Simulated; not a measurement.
# Neighbours in SnAu, shell by shell

SnAu, hexagonal, space group P6₃/mmc (No. 194), with a = 4.277 Å and c = 5.481 Å. The picture shows the structure after relaxing cell and atoms with PBEsol with D3(BJ) dispersion.

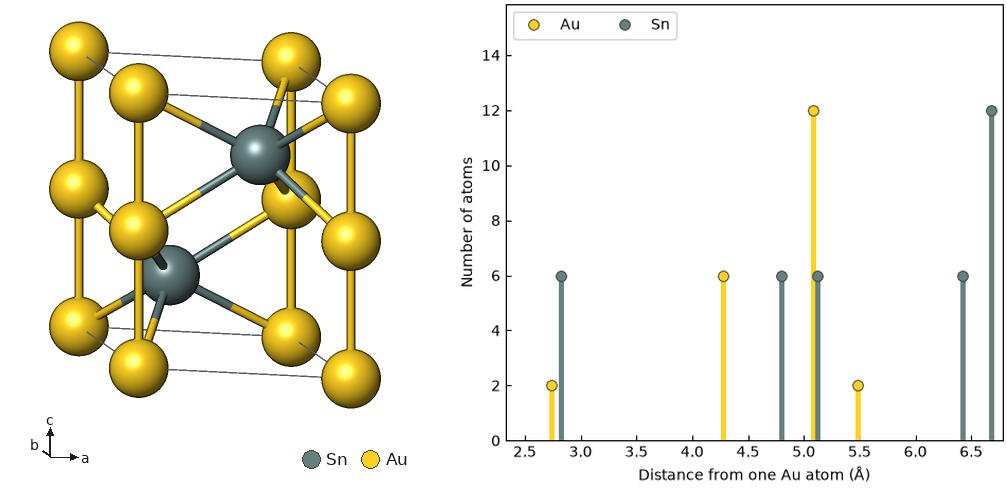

Counting outward from one Au, the atoms come in shells: 2 Au at 2.74 Å, 6 Sn at 2.82 Å, 6 Au at 4.28 Å and 6 Sn at 4.80 Å. These are the distances at which a pair distribution function of the crystal peaks. The nearest atoms are Au themselves.

| distance (Å) | element | atoms |
| --- | --- | --- |
| 2.740 | Au | 2 |
| 2.824 | Sn | 6 |
| 4.277 | Au | 6 |
| 4.795 | Sn | 6 |
| 5.080 | Au | 12 |
| 5.126 | Sn | 6 |
| 5.481 | Au | 2 |
| 6.426 | Sn | 6 |
| 6.676 | Sn | 12 |

The run (cell relaxation, PBEsol+D3(BJ), SnAu, 4 atoms, k-mesh 9×9×6, cutoff 420 eV) took 15 s on 4 threads of Arm Neoverse V1, shared host.
